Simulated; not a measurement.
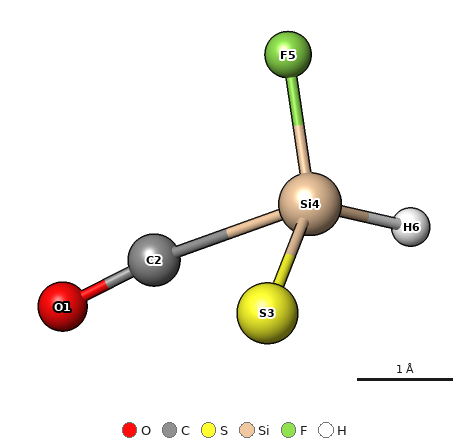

Figure 1. The input geometry (ball-and-stick view, seen at a tilt; atoms are numbered from 1 in the order of the input). Bond lengths as drawn: C–O 1.12 Å, C–Si 2.00 Å, F–Si 1.59 Å, H–Si 1.48 Å and S–Si 1.96 Å.

## Molecular dynamics, with input and output: CHFOSSi (part 1 of 2)

- system: CHFOSSi
- method: RKS r2SCAN/def2-SVP

The geometry comes from this level: PBE0-D4/def2-TZVP. Figures and captions count atoms from 1; the log counts them from 0 in places.

**Input file**
```yaml
crystal:
  periodic: [false, false, false]
  atoms:
    - {symbol: O, position_ang: [0.456753, -2.303189, 0.241717]}
    - {symbol: C, position_ang: [0.416952, -1.181156, 0.191220]}
    - {symbol: S, position_ang: [-1.930671, 0.172123, -0.621595]}
    - {symbol: Si, position_ang: [-0.135782, 0.724602, -0.052094]}
    - {symbol: F, position_ang: [1.005415, 1.201625, -1.053087]}
    - {symbol: H, position_ang: [0.229332, 1.321995, 1.247637]}
basis:
  gaussian: {orbitals: def2-SVP}
hamiltonian: {xc: {name: r2SCAN}}
md: {timestep: 1 fs, n_steps: 30, ensemble: nvt_langevin, temperature: 1500, initial_velocities: maxwell_boltzmann, friction: 0.01, seed: 959}
```

Launch command:
```bash
dft run in.yaml --threads 2 --pin off --events-out ev --progress --plain --max-ram 4352MiB
```

**Output**
```
Functional definition: r2SCAN
  name "r2SCAN"
  cite "Furness, Kaplan, Ning, Perdew & Sun, J. Phys. Chem. Lett. 11, 8208 (2020) doi:10.1021/acs.jpclett.0c02405"
  cite "Furness, Kaplan, Ning, Perdew & Sun, J. Phys. Chem. Lett. 11, 9248 (2020) doi:10.1021/acs.jpclett.0c03077"
  parent r2scan
  parameter k0 = 0.174
  parameter k1 = 0.065
  parameter a1 = 4.9479
  exchange = r2scan_x(k0 = k0, k1 = k1, a1 = a1)
  correlation = r2scan_c
908 factors; their error is unknown
mean field evaluation 1: about -24514.1343 eV, gradient 4.0e1 eV
mean field evaluation 2: about -24503.7038 eV, gradient 8.1e1 eV
mean field evaluation 4: about -24516.9048 eV, gradient 6.9e0 eV
mean field evaluation 8: about -24517.0443 eV, gradient 1.7e-1 eV
mean field evaluation 16: about -24516.9777 eV, gradient 5.4e-4 eV
mean field -24516.97770512 eV, -900.9823124587 hartree, gradient 1.7e-5 eV, S^2 0.000000; 0 other end points of the search recorded, 0 dependent functions left out
the calculation of the forces begins
reference -24516.97771194 eV, -900.9823127093 hartree; 27, 27 occupied and 56, 56 virtual orbitals, 908 factors
md step     0: t =     0.00 fs  T =  1250.0 K  F+E_penalty+E_count = -24516.97770512 eV  E_kin = 0.969450 eV  (30 SCF iters)
these checks for a lower state are left out or cut short: starts, cluster_reference, orbital_swaps, neighbouring_geometries, increment
908 factors; their error is unknown
mean field -24516.95198009 eV, -900.9813670814 hartree, gradient 1.8e-5 eV, S^2 0.000000; 0 other end points of the search recorded, 0 dependent functions left out
the calculation of the forces begins
reference -24516.95198694 eV, -900.9813673332 hartree; 27, 27 occupied and 56, 56 virtual orbitals, 908 factors
md step     1: t =     1.00 fs  T =  1059.8 K  F+E_penalty+E_count = -24516.95198009 eV  E_kin = 0.821908 eV  (32 SCF iters)
[... from here on the SCF iterations and repeated set-up lines of each step are left out, up to the last step ...]
md step     2: t =     2.00 fs  T =  1129.1 K  F+E_penalty+E_count = -24516.88391361 eV  E_kin = 0.875702 eV  (33 SCF iters)
md step     3: t =     3.00 fs  T =   982.0 K  F+E_penalty+E_count = -24516.80581265 eV  E_kin = 0.761573 eV  (33 SCF iters)
md step     4: t =     4.00 fs  T =   886.9 K  F+E_penalty+E_count = -24516.74540468 eV  E_kin = 0.687858 eV  (33 SCF iters)
md step     5: t =     5.00 fs  T =   826.8 K  F+E_penalty+E_count = -24516.70226464 eV  E_kin = 0.641209 eV  (33 SCF iters)
md step     6: t =     6.00 fs  T =   990.3 K  F+E_penalty+E_count = -24516.68004385 eV  E_kin = 0.768065 eV  (33 SCF iters)
md step     7: t =     7.00 fs  T =  1157.1 K  F+E_penalty+E_count = -24516.67461687 eV  E_kin = 0.897393 eV  (35 SCF iters)
md step     8: t =     8.00 fs  T =  1123.7 K  F+E_penalty+E_count = -24516.66072718 eV  E_kin = 0.871461 eV  (33 SCF iters)
md step     9: t =     9.00 fs  T =  1061.0 K  F+E_penalty+E_count = -24516.62679836 eV  E_kin = 0.822869 eV  (33 SCF iters)
md step    10: t =    10.00 fs  T =   994.8 K  F+E_penalty+E_count = -24516.58432491 eV  E_kin = 0.771530 eV  (35 SCF iters)
md step    11: t =    11.00 fs  T =   993.4 K  F+E_penalty+E_count = -24516.57112496 eV  E_kin = 0.770439 eV  (32 SCF iters)
md step    12: t =    12.00 fs  T =   877.2 K  F+E_penalty+E_count = -24516.59498252 eV  E_kin = 0.680353 eV  (34 SCF iters)
md step    13: t =    13.00 fs  T =   933.4 K  F+E_penalty+E_count = -24516.63397328 eV  E_kin = 0.723931 eV  (34 SCF iters)
md step    14: t =    14.00 fs  T =  1004.3 K  F+E_penalty+E_count = -24516.65481597 eV  E_kin = 0.778858 eV  (34 SCF iters)
md step    15: t =    15.00 fs  T =   961.8 K  F+E_penalty+E_count = -24516.64030196 eV  E_kin = 0.745951 eV  (34 SCF iters)
md step    16: t =    16.00 fs  T =   925.2 K  F+E_penalty+E_count = -24516.59404272 eV  E_kin = 0.717556 eV  (34 SCF iters)
md step    17: t =    17.00 fs  T =   957.3 K  F+E_penalty+E_count = -24516.54651012 eV  E_kin = 0.742426 eV  (34 SCF iters)
md step    18: t =    18.00 fs  T =   879.2 K  F+E_penalty+E_count = -24516.51129208 eV  E_kin = 0.681840 eV  (29 SCF iters)
md step    19: t =    19.00 fs  T =   753.7 K  F+E_penalty+E_count = -24516.48525050 eV  E_kin = 0.584571 eV  (34 SCF iters)
md step    20: t =    20.00 fs  T =   687.8 K  F+E_penalty+E_count = -24516.47068209 eV  E_kin = 0.533467 eV  (33 SCF iters)
md step    21: t =    21.00 fs  T =   674.8 K  F+E_penalty+E_count = -24516.45964897 eV  E_kin = 0.523313 eV  (34 SCF iters)
md step    22: t =    22.00 fs  T =   668.8 K  F+E_penalty+E_count = -24516.44913884 eV  E_kin = 0.518703 eV  (34 SCF iters)
md step    23: t =    23.00 fs  T =   712.1 K  F+E_penalty+E_count = -24516.43095468 eV  E_kin = 0.552313 eV  (33 SCF iters)
md step    24: t =    24.00 fs  T =   632.4 K  F+E_penalty+E_count = -24516.39815503 eV  E_kin = 0.490439 eV  (34 SCF iters)
md step    25: t =    25.00 fs  T =   572.1 K  F+E_penalty+E_count = -24516.35934057 eV  E_kin = 0.443687 eV  (34 SCF iters)
md step    26: t =    26.00 fs  T =   578.0 K  F+E_penalty+E_count = -24516.34268728 eV  E_kin = 0.448239 eV  (34 SCF iters)
md step    27: t =    27.00 fs  T =   680.8 K  F+E_penalty+E_count = -24516.35779344 eV  E_kin = 0.527965 eV  (32 SCF iters)
md step    28: t =    28.00 fs  T =   821.1 K  F+E_penalty+E_count = -24516.38752858 eV  E_kin = 0.636786 eV  (33 SCF iters)
md step    29: t =    29.00 fs  T =   759.9 K  F+E_penalty+E_count = -24516.40953332 eV  E_kin = 0.589376 eV  (33 SCF iters)
these checks for a lower state are left out or cut short: starts, cluster_reference, orbital_swaps, neighbouring_geometries, increment
908 factors; their error is unknown
mean field -24516.42859332 eV, -900.9621329725 hartree, gradient 1.6e-5 eV, S^2 0.000000; 0 other end points of the search recorded, 0 dependent functions left out
the calculation of the forces begins
reference -24516.42860014 eV, -900.9621332228 hartree; 27, 27 occupied and 56, 56 virtual orbitals, 908 factors
908 factors; their error is unknown
mean field evaluation 256: about -24516.4947 eV, gradient 2.9e-1 eV
mean field -24516.42859332 eV, -900.9621329725 hartree, gradient 1.6e-5 eV, S^2 0.000000; 1 other end points of the search recorded, 0 dependent functions left out
the calculation of the forces begins
reference -24516.42860014 eV, -900.9621332228 hartree; 27, 27 occupied and 56, 56 virtual orbitals, 908 factors
md step    30: t =    30.00 fs  T =   732.0 K  F+E_penalty+E_count = -24516.42859332 eV  E_kin = 0.567713 eV  (29 SCF iters)
```

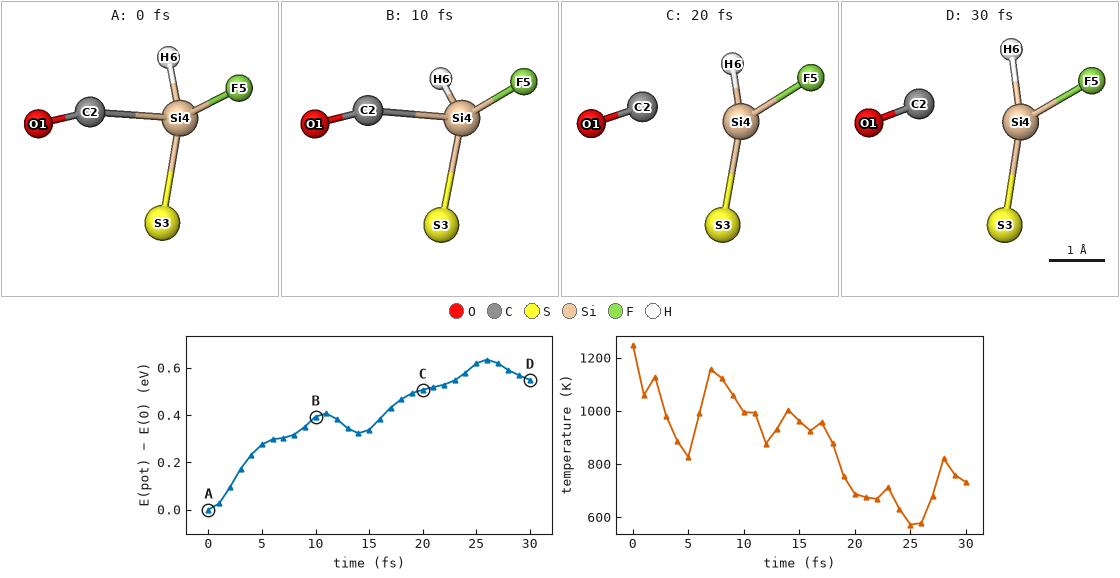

Figure 2. Frames of the molecular dynamics (ball-and-stick, seen at a tilt) above the curves, on which the letters mark them. The trajectory kept here has 31 frames over 30 fs. The temperature starts at 1250 K, ranges from 572 to 1250 K and averages 750 K over the second half. The potential energy ends 0.549 eV above its first value. After an unweighted best fit of the last frame on the first, the root-mean-square displacement is 0.21 Å.

```
Total energy: -24516.42860014 eV, -900.9621332228 hartree
Atom 0 at     0.292508    -2.508644     0.337456 Å, force     0.087590     0.366260     0.223567 eV/Å
Atom 1 at     0.439324    -1.382570     0.334850 Å, force    -0.237469    -0.095958    -0.782810 eV/Å
Atom 2 at    -1.968660     0.347942    -0.728523 Å, force     0.238187    -0.243549    -0.166269 eV/Å
Atom 3 at    -0.105836     0.673882    -0.217636 Å, force     2.773805     1.961189     0.736297 eV/Å
Atom 4 at     1.192035     1.361545    -1.104973 Å, force    -1.824785    -1.491347     0.223947 eV/Å
Atom 5 at     0.557830     1.247458     1.043330 Å, force    -1.037329    -0.496594    -0.234733 eV/Å
Dipole moment:     0.308724    -0.462461     0.348109 e Å
```

**Trajectory as extended XYZ (Å, eV, eV/Å), 31 frames, from step=0 to step=30**
```
6
Properties=species:S:1:pos:R:3:forces:R:3 step=0 time_fs=0.0 energy=-24516.97771 temperature=1250.0
O     0.4568   -2.3032    0.2417    0.0029  -1.6882   0.0423
C     0.4170   -1.1812    0.1912    0.0348   1.7435  -0.0222
S    -1.9307    0.1721   -0.6216   -0.4649  -0.0925  -0.1818
Si   -0.1358    0.7246   -0.0521   -0.4200  -0.4218   0.8269
F     1.0054    1.2016   -1.0531    0.8087   0.3780  -0.7497
H     0.2293    1.3220    1.2476    0.0384   0.0810   0.0846
6
Properties=species:S:1:pos:R:3:forces:R:3 step=1 time_fs=1.0 energy=-24516.95198 temperature=1059.8
O     0.4505   -2.3082    0.2510   -0.0218  -1.1927   0.0443
C     0.4132   -1.1823    0.1945    0.0464   1.2886  -0.0656
S    -1.9376    0.1739   -0.6229   -0.1596  -0.0355  -0.1735
Si   -0.1268    0.7240   -0.0623   -0.9146  -0.3818   1.7315
F     1.0132    1.2055   -1.0490    1.0174   0.4853  -0.8354
H     0.1829    1.3092    1.3093    0.0321  -0.1640  -0.7015
6
Properties=species:S:1:pos:R:3:forces:R:3 step=2 time_fs=2.0 energy=-24516.88391 temperature=1129.1
O     0.4447   -2.3132    0.2604   -0.0458  -0.5362   0.0310
C     0.4105   -1.1822    0.1975    0.0548   0.6685  -0.0927
S    -1.9441    0.1758   -0.6235    0.1158   0.0069  -0.1768
Si   -0.1179    0.7233   -0.0722   -1.4471  -0.4287   2.4036
F     1.0209    1.2106   -1.0461    1.2000   0.5785  -0.9096
H     0.1314    1.2930    1.3611    0.1224  -0.2889  -1.2556
6
Properties=species:S:1:pos:R:3:forces:R:3 step=3 time_fs=3.0 energy=-24516.80581 temperature=982.0
O     0.4392   -2.3188    0.2705   -0.0695   0.2016   0.0034
C     0.4075   -1.1816    0.2015    0.0614  -0.0288  -0.1053
S    -1.9508    0.1780   -0.6235    0.3674   0.0354  -0.1902
Si   -0.1095    0.7230   -0.0826   -1.9908  -0.5485   2.8217
F     1.0288    1.2168   -1.0440    1.3597   0.6538  -0.9848
H     0.0777    1.2763    1.3916    0.2717  -0.3136  -1.5447
6
Properties=species:S:1:pos:R:3:forces:R:3 step=4 time_fs=4.0 energy=-24516.74541 temperature=886.9
O     0.4333   -2.3235    0.2796   -0.0811   0.5920  -0.0099
C     0.4047   -1.1830    0.2066    0.0600  -0.3744  -0.1300
S    -1.9584    0.1804   -0.6234    0.5830   0.0537  -0.2143
Si   -0.1032    0.7226   -0.0930   -2.4734  -0.6969   3.0021
F     1.0369    1.2229   -1.0421    1.4736   0.6986  -1.0393
H     0.0263    1.2602    1.3985    0.4379  -0.2731  -1.6085
6
Properties=species:S:1:pos:R:3:forces:R:3 step=5 time_fs=5.0 energy=-24516.70226 temperature=826.8
O     0.4272   -2.3285    0.2874   -0.0857   0.7641  -0.0132
C     0.4022   -1.1864    0.2124    0.0550  -0.4931  -0.1606
S    -1.9656    0.1825   -0.6232    0.7649   0.0619  -0.2474
Si   -0.0981    0.7220   -0.1025   -2.8618  -0.8367   3.0059
F     1.0459    1.2292   -1.0400    1.5224   0.7075  -1.0469
H    -0.0233    1.2462    1.3905    0.6052  -0.2036  -1.5377
6
Properties=species:S:1:pos:R:3:forces:R:3 step=6 time_fs=6.0 energy=-24516.68004 temperature=990.3
O     0.4204   -2.3354    0.2959   -0.0880   1.0130  -0.0264
C     0.4005   -1.1910    0.2191    0.0470  -0.6863  -0.1784
S    -1.9718    0.1846   -0.6230    0.9155   0.0598  -0.2868
Si   -0.0936    0.7213   -0.1106   -3.1286  -0.9765   2.7879
F     1.0566    1.2364   -1.0370    1.4933   0.6774  -1.0021
H    -0.0679    1.2324    1.3665    0.7609  -0.0874  -1.2941
6
Properties=species:S:1:pos:R:3:forces:R:3 step=7 time_fs=7.0 energy=-24516.67462 temperature=1157.1
O     0.4114   -2.3421    0.3050   -0.0775   1.0541  -0.0327
C     0.3999   -1.1973    0.2255    0.0280  -0.6744  -0.1964
S    -1.9777    0.1875   -0.6234    1.0364   0.0491  -0.3335
Si   -0.0903    0.7203   -0.1176   -3.2344  -1.1225   2.2276
F     1.0697    1.2452   -1.0335    1.3458   0.5881  -0.8710
H    -0.1086    1.2170    1.3251    0.9016   0.1056  -0.7939
6
Properties=species:S:1:pos:R:3:forces:R:3 step=8 time_fs=8.0 energy=-24516.66073 temperature=1123.7
O     0.4011   -2.3483    0.3137   -0.0625   0.9172  -0.0328
C     0.3999   -1.2050    0.2309    0.0073  -0.4836  -0.2107
S    -1.9832    0.1915   -0.6248    1.1154   0.0269  -0.3833
Si   -0.0889    0.7189   -0.1237   -3.1507  -1.2641   1.3537
F     1.0838    1.2553   -1.0306    1.0890   0.4418  -0.6668
H    -0.1425    1.2054    1.2737    1.0015   0.3618  -0.0602
6
Properties=species:S:1:pos:R:3:forces:R:3 step=9 time_fs=9.0 energy=-24516.62680 temperature=1061.0
O     0.3905   -2.3569    0.3215   -0.0479   0.8973  -0.0422
C     0.4006   -1.2142    0.2358   -0.0130  -0.4072  -0.2090
S    -1.9872    0.1962   -0.6261    1.1296  -0.0105  -0.4333
Si   -0.0895    0.7171   -0.1292   -2.8542  -1.3725   0.3152
F     1.0976    1.2658   -1.0299    0.7442   0.2471  -0.4149
H    -0.1632    1.2015    1.2221    1.0413   0.6459   0.7841
```

The run behind this (6 atoms in its input) took 86 s (wall time) on 2 threads of Arm Neoverse V1. The host was shared with other jobs. The program was a development build.
